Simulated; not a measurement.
Single-point calculation, with input and output: Sr

System: Sr (slab, 3 atoms in the cell).
Method: DFT PBEsol, scalar-relativistic, plane waves, PAW, no spin polarisation.

The structure derives from an entry of the Crystallography Open Database. It belongs to a series of runs on one base structure; here: the film alone at its places in the stack. Figures and captions count atoms from 1; the log counts them from 0 in places.

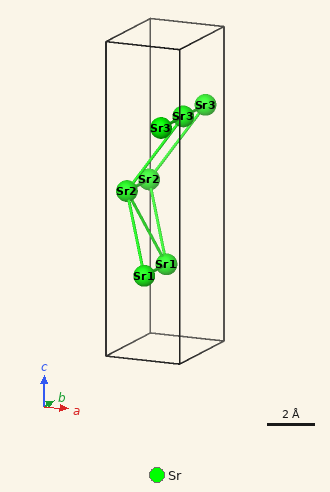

The structure (ball-and-stick view of the 1 × 2 repeat of the cell, with the vacuum cut short, seen slightly off an axis; atoms are numbered from 1 in the order of the input). An atom can appear more than once, as a periodic image. Near neighbours in the periodic cell (some may lie outside the picture): Sr has 9 Sr at 4.17 to 4.35 Å; Sr has 12 Sr at 4.17 to 4.35 Å.

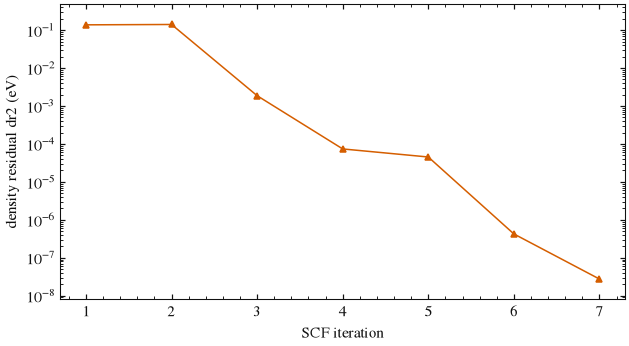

Convergence of the self-consistent field: density residual dr2 against the SCF iteration. The residual falls almost steadily, with no more than small rises.

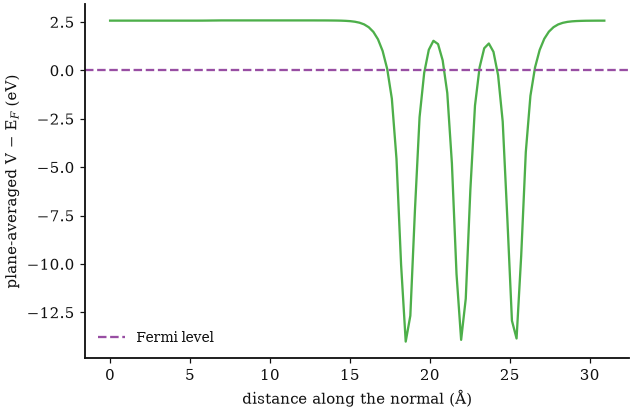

Plane average of the electrostatic potential energy of an electron across the cell, from the Fermi level. The vacuum level lies 2.57 eV above the Fermi level.

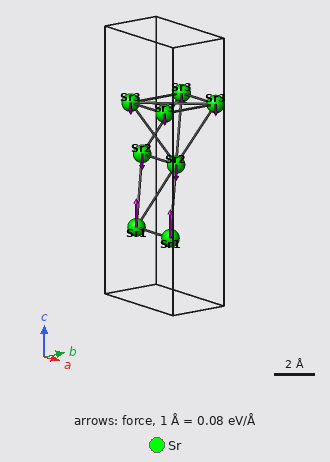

Forces on the atoms as pink arrows (ball-and-stick view of the 2 × 1 repeat of the cell, with the vacuum cut short, seen slightly off an axis; atoms are numbered from 1 in the order of the input). The largest act on Sr1 (0.12 eV/Å); Sr2 (0.07 eV/Å); Sr3 (0.05 eV/Å). The geometry is not a stationary point of this energy.

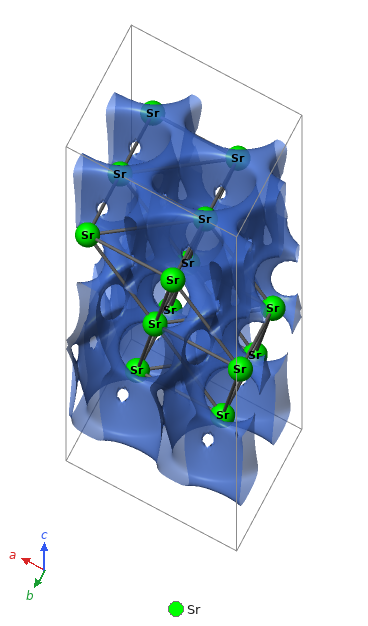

Isosurface of the ELF at 0.45 (blue), seen at an oblique angle. Core shells and regions of very low density are left out. Sticks mark near contacts. The ELF exceeds this value in sheets that run through the cell in two directions, counted in one cell of 3 atoms.  Values along the shortest contacts: Sr–Sr (4.17 Å): the ELF is about 0.25 at the midpoint. Sr–Sr (4.24 Å): the ELF is about 0.25 at the midpoint. Core electrons are frozen (PAW), so the fields are smoothed inside the atomic spheres.

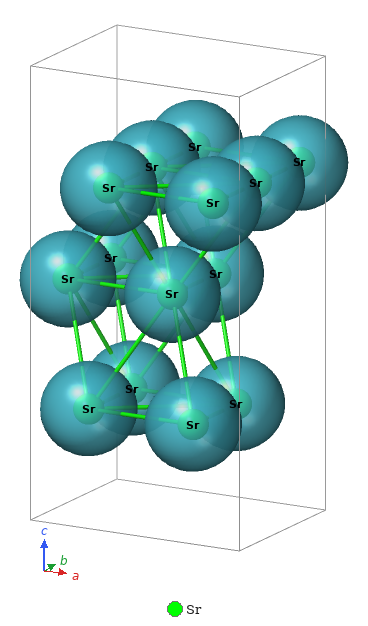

Isosurface of the valence charge density (pseudo) at 0.1 e/Å³ (cyan), seen slightly off an axis. Sticks mark near contacts. At this value the density breaks into separate islands; it holds about 80 % of the electrons treated as valence (semicore included). It is pinched off along the Sr–Sr (4.17 Å), Sr–Sr (4.24 Å) and Sr–Sr (4.35 Å) contacts. On the grid the lowest density along these lines, outside the cores, is 0.04 e/Å³ (Sr–Sr, 4.17 Å), 0.04 e/Å³ (Sr–Sr, 4.24 Å) and 0.05 e/Å³ (Sr–Sr, 4.35 Å).

The input and output of the run follow.

### Input file
```yaml
crystal:
  lattice:
    - [4.3525096258, 0.0, 0.0]
    - [-2.1762548129, 3.7693839062, 0.0]
    - [0.0, 0.0, 31.1982840285]
  atoms:
    - { symbol: Sr, position: [0.4179931698, 0.3386962707, 0.5952020628] }
    - { symbol: Sr, position: [0.0818993736, 0.6716955673, 0.7048749963] }
    - { symbol: Sr, position: [0.7471662551, 0.0048910186, 0.8115119329] }
basis:
  ecutwfc: 420
kpoints:
  mp_grid: { grid: [9, 9, 1] }
hamiltonian:
  xc: pbesol
scf:
  occupations: { method: gaussian, width: 0.1 }
output:
  forces: true
  stress: true
  eigenvalues: true
  write_density: true
  write_potential: true
  elf: true
  volumetric_format: npy
efield:
  axis: 3
  dipole_correction: true
  ramp_width: 0.04
```

Run as:
```bash
dft run input.yaml --threads 4 --pin off --max-ram 10240MiB --backend cpu --events-out ev --progress --plain --runs-dir out
```

### Log
```
Engine: dft, x86_64-unknown-linux-gnu
Pseudopotentials: kind: paw
Pseudopotential: Sr, paw, valence charge 10, recommended cutoff 420 eV (normal), Sr.paw
Functional definition: PBEsol
  exchange = pbesol_x
  correlation = pbesol_c
Crystal: 3 atoms, lattice volume = 511.848 Å³
Basis set: ecut = 420 eV, 10059 PW (Γ), exchange–correlation on 60×60×432 points (8 copies of the dense FFT grid, shifted against one another)
Bands: 19, of which v1, the nominal top of the filled ones, is band 15 counted from 1 (14 counted from 0)
Symmetry: 1 space group operations
Space group: P1 (ITA 1), of the structure as read, at distance tolerance 8.0e-5 Å
k-points: 41 of 81 (time reversal used)
Non-local potential: Sr, projectors of the file, l = 0: 3, l = 1: 2, l = 2: 2
PAW form: soft (Blöchl's): semilocal exchange-correlation on the pseudo side does not see the compensation charge
PAW frozen core: Sr, regenerated for the run's functional, and the local potential with it (the file was generated under x = pbe(κ = 0.804, μ = 0.2195149727645171), c = pbe(β = 0.06672455060314922))
PAW one-centre angular grid: Sr, 110 points (default); XC on 64 Gauss nodes
Initial density: superposition of atomic densities (neutral atoms: chi_scale 0, normalization atom), corrected by the library's trained network
Initial wavefunctions: pseudopotential atomic-orbital guess
Functional: x = pbesol(κ = 0.804, μ = 0.12345679012345678), c = pbesol(β = 0.046)
SCF iter   1: F=—  HF=-10475.876230 eV  |F-HF|=—  |Δ(HF+E_count)|=         —  Δρ=1.64e-3  dr2=1.38e-1  ethr=1.77e-3  p=0.004 e·Å  D=1.50e-3 V/Å  ΔV_dip=-0.05 eV  dr2_dipole=2.06e-3  V_vac-E_F(+/−)=2.64/2.69 eV  ⟨swp⟩=13.4  Hψ=6431  notcnv=0
efield: sawtooth ramp at fractional position 0.1834 (placed from the atoms, in the widest stretch of the axis that holds none; the zero of the levels goes with the place), width 0.0400; the density the first Hamiltonian is built on has a dipole p = 0.004 e·Å; the dipole correction subtracts the counter field D = 1.50e-3 V/Å, which shifts the + side's vacuum level by -0.05 eV against the − side's; the planar-averaged density in the ramp window peaks in size at 5.1e-7 e/Å³
preconditioner: auto → LDOS  [insulator: Δε(μ)=0.202 eV  Ē_g=1.808 eV  σ=0.100 eV  W_gap=0.85  n_scr=34 (ndim 8)  ℏωp=4.0 eV  f_vac=0.597  D(μ)=1.85/eV (n_scr^D=8)  ε∞_Penn≈5.9  β→1.0]
SCF iter   2: F=—  HF=-10475.877550 eV  |F-HF|=—  |Δ(HF+E_count)|=   1.32e-3  Δρ=1.08e-3  dr2=1.41e-1  ethr=4.59e-4  p=-0.001 e·Å  D=-3.38e-4 V/Å  ΔV_dip=0.01 eV  dr2_dipole=2.77e-3  V_vac-E_F(+/−)=2.71/2.69 eV  ⟨swp⟩=3.1  Hψ=1359  notcnv=0
SCF iter   3: F=—  HF=-10475.867174 eV  |F-HF|=—  |Δ(HF+E_count)|=   1.04e-2  Δρ=2.59e-4  dr2=1.87e-3  ethr=4.59e-4  p=0.002 e·Å  D=6.99e-4 V/Å  ΔV_dip=-0.02 eV  dr2_dipole=7.36e-5  V_vac-E_F(+/−)=2.58/2.60 eV  ⟨swp⟩=1.7  Hψ=836  notcnv=0
SCF iter   4: F=—  HF=-10475.867251 eV  |F-HF|=—  |Δ(HF+E_count)|=   7.68e-5  Δρ=5.68e-5  dr2=7.39e-5  ethr=6.22e-6  p=0.001 e·Å  D=2.55e-4 V/Å  ΔV_dip=-0.01 eV  dr2_dipole=1.84e-5  V_vac-E_F(+/−)=2.58/2.58 eV  ⟨swp⟩=2.0  Hψ=920  notcnv=0
SCF iter   5: F=—  HF=-10475.867529 eV  |F-HF|=—  |Δ(HF+E_count)|=   2.78e-4  Δρ=1.88e-5  dr2=4.53e-5  ethr=2.46e-7  p=0.001 e·Å  D=4.02e-4 V/Å  ΔV_dip=-0.01 eV  dr2_dipole=1.83e-5  V_vac-E_F(+/−)=2.57/2.58 eV  ⟨swp⟩=2.4  Hψ=1173  notcnv=0
SCF iter   6: F=—  HF=-10475.867528 eV  |F-HF|=—  |Δ(HF+E_count)|=   9.39e-7  Δρ=5.37e-6  dr2=4.25e-7  ethr=1.51e-7  p=0.001 e·Å  D=3.14e-4 V/Å  ΔV_dip=-0.01 eV  dr2_dipole=5.16e-8  V_vac-E_F(+/−)=2.57/2.58 eV  ⟨swp⟩=1.0  Hψ=779  notcnv=0
SCF iter   7: F=-10475.867528 eV  HF=-10475.867528 eV  |F-HF|=9.07e-9  |Δ(HF+E_count)|=   1.24e-7  Δρ=1.70e-6  dr2=2.75e-8  ethr=3.33e-10  p=0.001 e·Å  D=3.03e-4 V/Å  ΔV_dip=-0.01 eV  dr2_dipole=3.54e-9  V_vac-E_F(+/−)=2.57/2.58 eV  ⟨swp⟩=17.9  Hψ=7939  notcnv=0
SCF 1 converged in 7 iterations: F = -10475.867528 eV  dr2 = 2.75e-8
  greatest PAW one-centre occupation: 0.988 electrons in one spin orbital (limit 2), on the Sr atom at site 2 (counted from 0), in its partial waves of l = 0
SCF converged after 7 iterations
Free energy (F): -10475.867528 eV
Harris-Foulkes:  -10475.867528 eV  (|F-HF|=9.07e-9)
Internal energy: -10475.858554 eV  (E = F + TS)
E sigma→0 (E₀):  -10475.863041 eV
Entropy (-TS):   -0.008973 eV (-2.991 meV/atom)
Fermi energy:    -0.039117 eV
Dipole field:    D = 0.000353 V/Å  (p = 0.000999 e·Å, saw-weighted, corrected)
Work function:   Φ+ = 2.5681 eV   Φ− = 2.5791 eV
Levels:          The Fermi level and band energies are counted from a zero that moves with the ramp; work functions are not
--- Per-component energies (eV) ---
  E_band       = -567.463409
  E_kinetic    = 721.819347
  E_local      = -14578.148430  (includes V_loc(G=0)·N_el)
  E_nonlocal   = 613.261430
  E_hartree    = 6637.189220
  E_xc         = -506.734254
  E_vxc        = -473.561661  (∫ρ·V_xc dr)
  E_paw        = -7933.751068  (= ΣΔE_a)
  E_vpaw       = -125.212958  (= ΣTr[D̂ρ^β])
  E_aug_tail   = -0.000004  (compensation charges beyond the density's cutoff)
  E_efield     = 0.000000  (sawtooth field / dipole correction)
  E_vefield    = -0.000167  (∫n·V_field dr)
  E_ewald      = 4570.102161
  E_core_change = 0.403042  (= ΣΔE_core)
  E_smearing   = -0.008973  (= −TS)
  E_closure    = 0.000000  (closes the sum)
  Σ components = -10475.867528   (vs F -10475.867528, Δ=0.00e0)
--- Forces (eV/Å), atoms counted from 1 ---
  atom   1  Sr    -0.00225620    -0.00027873     0.11903267
  atom   2  Sr     0.00106432     0.00016531    -0.06805735
  atom   3  Sr     0.00119305     0.00011391    -0.05101415
  max |Σ_I F_I| component: 3.88e-5 eV/Å
--- Stress (GPa, compression-positive) ---
       -0.324807       0.002606       0.003660
        0.002606      -0.325358       0.000417
        0.003660       0.000417      -0.180626
  P = ⅓ Tr σ = -0.2769 GPa (-2.769 kbar)
--- Band table (eV; the first three rows and the last of 41) ---
  k-point 0: bands = ["-37.0063", "-36.9684", "-36.5404", "-19.0617", "-19.0286", "-18.8963", "-18.8961", "-18.8607", "-18.8606", "-18.5596", "-18.4620", "-18.4618", "-3.4633", "-2.7517", "-1.7010", "0.0822", "0.3936", "1.0574", "1.9740"]
  k-point 1: bands = ["-37.0055", "-36.9676", "-36.5396", "-19.0593", "-19.0265", "-18.9107", "-18.8997", "-18.8754", "-18.8642", "-18.5581", "-18.4762", "-18.4654", "-3.2974", "-2.5896", "-1.5397", "0.1085", "0.4603", "1.0667", "1.7243"]
  k-point 2: bands = ["-37.0034", "-36.9655", "-36.5375", "-19.0533", "-19.0211", "-18.9472", "-18.9124", "-18.9084", "-18.8730", "-18.5547", "-18.5120", "-18.4741", "-2.8236", "-2.1331", "-1.0972", "0.1665", "0.5956", "0.9780", "1.1616"]
  k-point 40: bands = ["-36.9999", "-36.9620", "-36.5339", "-19.0436", "-19.0114", "-19.0015", "-18.9672", "-18.9302", "-18.8951", "-18.5651", "-18.5495", "-18.4958", "-1.6107", "-1.0389", "-0.2416", "0.1076", "0.4172", "0.5129", "0.6004"]
```

### Summary

- outcome: converged
- electrons treated: 30
- free energy: −10475.8675 eV
- work function, top face: 2.57 eV
- work function, bottom face: 2.58 eV
- Fermi energy: −0.039 eV
- gap on the k-point mesh: 0.20 eV
- work function (upper face): 2.57 eV
- largest force (length of the vector): 0.119 eV/Å
- hardware: 4 threads of Intel Xeon @ 2.50GHz (Skylake/Cascade Lake), 192 GiB of memory available, shared host
- wall time: 18 s (CPU time 67 s)
- peak memory: 0.94 GiB
